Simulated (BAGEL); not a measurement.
**C4H9Cl (2-chloro-2-methylpropane) at HF/6-31G(d) (density fitting with cc-pvqz-jkfit, spherical functions)**

What is the energy change on altering one bond length of C4H9Cl (2-chloro-2-methylpropane) at HF/6-31G* (density fitting with cc-pvqz-jkfit, spherical functions)? 

The calculation is run with BAGEL 1.2.2.

4 further runs of the same task are left out: 3 that didn't finish, 1 set aside as unsound or not needed. Runs told in other sessions of the task aren't counted.

**What was measured.**

NIST CCCBDB quotes, for the gas: dipole moment 2.13 D.

The runs below are set against these values where they give the same quantity.

## Step 1: The structure to begin with

The species is C4H9Cl (14 atoms), meant as a singlet with charge 0. SMILES: `CC(C)(C)Cl`. The coordinates come from a PBE0-D4/def2-TZVP relaxation.

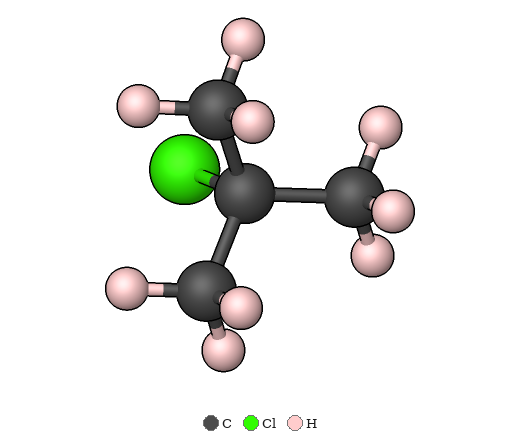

Viewed from a chosen angle; carbon dark grey, chlorine green, hydrogen pink.

## Step 2: A single-point energy at HF/6-31G(d) (density fitting with cc-pvqz-jkfit, spherical functions)

File input.json:

```json
{ "bagel": [

{
  "title": "molecule",
  "basis": "6-31gs.json",
  "df_basis": "cc-pvqz-jkfit",
  "angstrom": "true",
  "geometry": [
    { "atom": "C", "xyz": [   -1.325910,    0.550750,    0.216490 ] },
    { "atom": "C", "xyz": [    0.118880,    0.274420,   -0.149880 ] },
    { "atom": "C", "xyz": [    0.968360,    0.029210,    1.081490 ] },
    { "atom": "C", "xyz": [    0.233390,   -0.866490,   -1.141460 ] },
    { "atom": "Cl", "xyz": [    0.766190,    1.768450,   -0.965930 ] },
    { "atom": "H", "xyz": [   -1.400450,    1.399320,    0.897950 ] },
    { "atom": "H", "xyz": [   -1.919640,    0.767030,   -0.672740 ] },
    { "atom": "H", "xyz": [   -1.750110,   -0.328540,    0.710670 ] },
    { "atom": "H", "xyz": [    0.912000,    0.874080,    1.769260 ] },
    { "atom": "H", "xyz": [    2.013220,   -0.127740,    0.810070 ] },
    { "atom": "H", "xyz": [    0.607350,   -0.864120,    1.600060 ] },
    { "atom": "H", "xyz": [   -0.146780,   -1.785000,   -0.684180 ] },
    { "atom": "H", "xyz": [    1.272490,   -1.029390,   -1.430860 ] },
    { "atom": "H", "xyz": [   -0.348990,   -0.661980,   -2.040930 ] }
  ]
},
{ "title": "hf" },
{ "title": "print", "file": "orbitals.molden", "orbitals": "true" }

]}
```

The basis set 6-31G* is read from a file made from the Basis Set Exchange's data (not shown).

The run is started by

```console
BAGEL_NUM_THREADS=1 BAGEL input.json > input.out
```

Log:

```text
* using 1 threads per process

  ===============================================================
  ===============================================================

  *** Geometry ***

  { "atom" : "C", "xyz" : [     -2.505607,      1.040767,      0.409107 ] },
  { "atom" : "C", "xyz" : [      0.224651,      0.518579,     -0.283232 ] },
  { "atom" : "C", "xyz" : [      1.829935,      0.055199,      2.043720 ] },
  { "atom" : "C", "xyz" : [      0.441043,     -1.637429,     -2.157047 ] },
  { "atom" : "Cl", "xyz" : [      1.447889,      3.341886,     -1.825343 ] },
  { "atom" : "H", "xyz" : [     -2.646467,      2.644332,      1.696880 ] },
  { "atom" : "H", "xyz" : [     -3.627594,      1.449477,     -1.271294 ] },
  { "atom" : "H", "xyz" : [     -3.307229,     -0.620851,      1.342972 ] },
  { "atom" : "H", "xyz" : [      1.723430,      1.651772,      3.343417 ] },
  { "atom" : "H", "xyz" : [      3.804434,     -0.241394,      1.530810 ] },
  { "atom" : "H", "xyz" : [      1.147725,     -1.632950,      3.023675 ] },
  { "atom" : "H", "xyz" : [     -0.277374,     -3.373161,     -1.292913 ] },
  { "atom" : "H", "xyz" : [      2.404658,     -1.945265,     -2.703934 ] },
  { "atom" : "H", "xyz" : [     -0.659496,     -1.250961,     -3.856799 ] },

  Number of auxiliary basis functions:     1031

  Since a DF basis is specified, we compute 2- and 3-index integrals:
    o Being stored without compression. Storage requirement is 0.070 GB

  Number of basis functions:       92
  Number of electrons      :       50

    * METHOD: MOLECULE                             1.72

  *** RHF ***

  === Nuclear Repulsion ===
   242.0863189756

      * DIIS with orbital gradients will be used.

  === RHF iteration (6-31gs.json) ===
      0       -616.07238560          0.01267990           0.34
      1       -616.19118592          0.00371533           0.33
      2       -616.20171651          0.00115729           0.33
      3       -616.20284177          0.00011251           0.33
      4       -616.20285860          0.00004030           0.33
      5       -616.20286096          0.00001226           0.33
      6       -616.20286117          0.00000553           0.33
      7       -616.20286121          0.00000188           0.33
      8       -616.20286122          0.00000041           0.34
      9       -616.20286122          0.00000012           0.33
     10       -616.20286122          0.00000004           0.33
     11       -616.20286122          0.00000001           0.33
     12       -616.20286122          0.00000000           0.33
    * SCF iteration converged.

    * Permanent dipole moment:
           (    0.352200,     0.812946,    -0.444043) a.u.

    * METHOD: HF                                   4.93

    * METHOD: PRINT                                0.01

  ===============================================================
```

It took 6.9 s on 1 thread of Arm Neoverse V2, shared host; peak memory 0.25 GiB.

## Step 3: The distorted shape at the same level

File job.json:

```json
{ "bagel" : [

{
  "title" : "molecule",
  "basis" : "6-31gs.json",
  "df_basis" : "cc-pvqz-jkfit",
  "angstrom" : "true",
  "geometry" : [
    { "atom" : "C", "xyz" : [      -1.520114,       0.102515,       0.461319 ] },
    { "atom" : "C", "xyz" : [      -0.075324,      -0.173815,       0.094949 ] },
    { "atom" : "C", "xyz" : [       0.774156,      -0.419025,       1.326319 ] },
    { "atom" : "C", "xyz" : [       0.039186,      -1.314725,      -0.896631 ] },
    { "atom" : "Cl", "xyz" : [       0.766190,       1.768450,      -0.965930 ] },
    { "atom" : "H", "xyz" : [      -1.594654,       0.951085,       1.142779 ] },
    { "atom" : "H", "xyz" : [      -2.113844,       0.318795,      -0.427911 ] },
    { "atom" : "H", "xyz" : [      -1.944314,      -0.776775,       0.955499 ] },
    { "atom" : "H", "xyz" : [       0.717796,       0.425845,       2.014089 ] },
    { "atom" : "H", "xyz" : [       1.819016,      -0.575975,       1.054899 ] },
    { "atom" : "H", "xyz" : [       0.413146,      -1.312355,       1.844889 ] },
    { "atom" : "H", "xyz" : [      -0.340984,      -2.233235,      -0.439351 ] },
    { "atom" : "H", "xyz" : [       1.078286,      -1.477625,      -1.186031 ] },
    { "atom" : "H", "xyz" : [      -0.543194,      -1.110215,      -1.796101 ] }
  ]
},

{
  "title" : "hf"
},

{
  "title" : "print",
  "file" : "orbitals.molden",
  "orbitals" : "true"
}

]}
```

The basis set 6-31G* is read from a file made from the Basis Set Exchange's data (not shown).

The run is started by

```console
BAGEL_NUM_THREADS=1 BAGEL job.json > job.out
```

Log:

```text
* using 1 threads per process

  ===============================================================
  ===============================================================

  *** Geometry ***

  { "atom" : "C", "xyz" : [     -2.872599,      0.193725,      0.871767 ] },
  { "atom" : "C", "xyz" : [     -0.142342,     -0.328463,      0.179428 ] },
  { "atom" : "C", "xyz" : [      1.462943,     -0.791842,      2.506380 ] },
  { "atom" : "C", "xyz" : [      0.074051,     -2.484470,     -1.694387 ] },
  { "atom" : "Cl", "xyz" : [      1.447889,      3.341886,     -1.825343 ] },
  { "atom" : "H", "xyz" : [     -3.013459,      1.797290,      2.159539 ] },
  { "atom" : "H", "xyz" : [     -3.994586,      0.602435,     -0.808635 ] },
  { "atom" : "H", "xyz" : [     -3.674221,     -1.467892,      1.805631 ] },
  { "atom" : "H", "xyz" : [      1.356438,      0.804730,      3.806077 ] },
  { "atom" : "H", "xyz" : [      3.437442,     -1.088435,      1.993470 ] },
  { "atom" : "H", "xyz" : [      0.780733,     -2.479992,      3.486335 ] },
  { "atom" : "H", "xyz" : [     -0.644366,     -4.220203,     -0.830253 ] },
  { "atom" : "H", "xyz" : [      2.037665,     -2.792307,     -2.241274 ] },
  { "atom" : "H", "xyz" : [     -1.026488,     -2.098002,     -3.394139 ] },

  Number of auxiliary basis functions:     1031

  Since a DF basis is specified, we compute 2- and 3-index integrals:
    o Being stored without compression. Storage requirement is 0.070 GB

  Number of basis functions:       92
  Number of electrons      :       50

    * METHOD: MOLECULE                             1.71

  *** RHF ***

  === Nuclear Repulsion ===
   223.1393087010

      * DIIS with orbital gradients will be used.

  === RHF iteration (6-31gs.json) ===
      0       -616.00444952          0.01271580           0.34
      1       -616.14029221          0.00456046           0.33
      2       -616.15633694          0.00169141           0.33
      3       -616.15885144          0.00053182           0.34
      4       -616.15903240          0.00008855           0.33
      5       -616.15904268          0.00001920           0.33
      6       -616.15904313          0.00000586           0.33
      7       -616.15904319          0.00000225           0.33
      8       -616.15904321          0.00000087           0.34
      9       -616.15904321          0.00000034           0.34
     10       -616.15904321          0.00000009           0.34
     11       -616.15904321          0.00000003           0.33
     12       -616.15904321          0.00000001           0.34
    * SCF iteration converged.

    * Permanent dipole moment:
           (    0.813210,     1.877036,    -1.025258) a.u.

    * METHOD: HF                                   4.92

    * METHOD: PRINT                                0.01

  ===============================================================
```

Wall time 6.9 s (1 thread of Arm Neoverse V2, shared host); peak memory 0.25 GiB.

## Step 4: What came out

Level: HF/6-31G* (density fitting with cc-pvqz-jkfit, spherical functions).

```
                                                          quantity          value
                                         first shape: total energy  -616.20286 Eh
                                        first shape: dipole moment         2.52 D
                                          first shape: HOMO energy      -11.50 eV
                                          first shape: LUMO energy        5.23 eV
                                        first shape: HOMO–LUMO gap       16.73 eV
                                     distorted shape: total energy  -616.15904 Eh
                                    distorted shape: dipole moment         5.82 D
                                      distorted shape: HOMO energy      -10.71 eV
                                      distorted shape: LUMO energy        1.81 eV
                                    distorted shape: HOMO–LUMO gap       12.51 eV
energy change with the C2–Cl5 bond stretched from 1.821 to 2.368 Å       1.192 eV
```

With the C2–Cl5 bond stretched from 1.821 to 2.368 Å the energy rises by 1.19 eV (27 kcal/mol). The first shape isn't relaxed at this level, so the change isn't measured from a minimum. The measured dipole moment is 2.13 D (NIST CCCBDB); the computed value is 0.39 D (18 %) too high.
